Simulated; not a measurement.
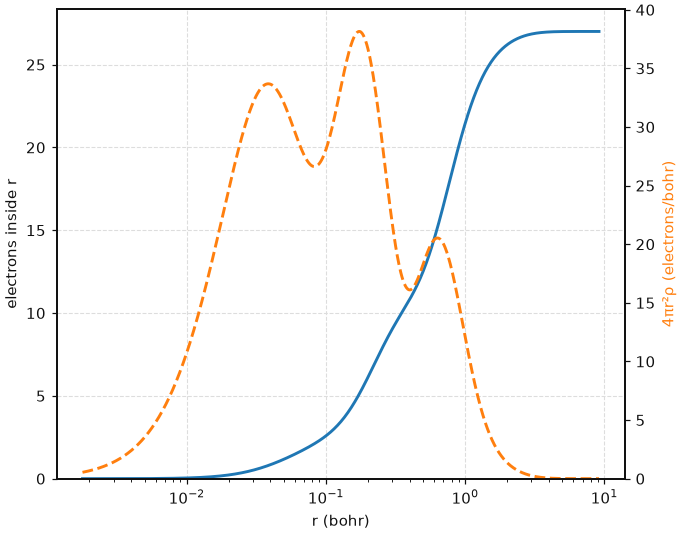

Ni⁺ (Z = 28, 27 electrons) in the configuration [Ar] 3d9 (high spin). Method: non-relativistic Kohn-Sham, SOGGA, spin-polarised, spherical densities, point nucleus; computed with the in-house radial solver.

The plot shows the number of electrons inside radius r (solid) and the radial density 4πr²ρ (dashed).

Question: Describe it and give its main numbers.

Answer: The count levels off at 27 electrons. Half of them lie within 0.552 bohr, 90 % within 1.34 bohr and 99 % within 2.66 bohr. The radial density has minima at 0.0831 and 0.402 bohr, where the count stands at 2.1 and 10.8; these part the shells that the density resolves.

Run time: the run behind this took 0.18 s (wall time) on one thread (processor not recorded).
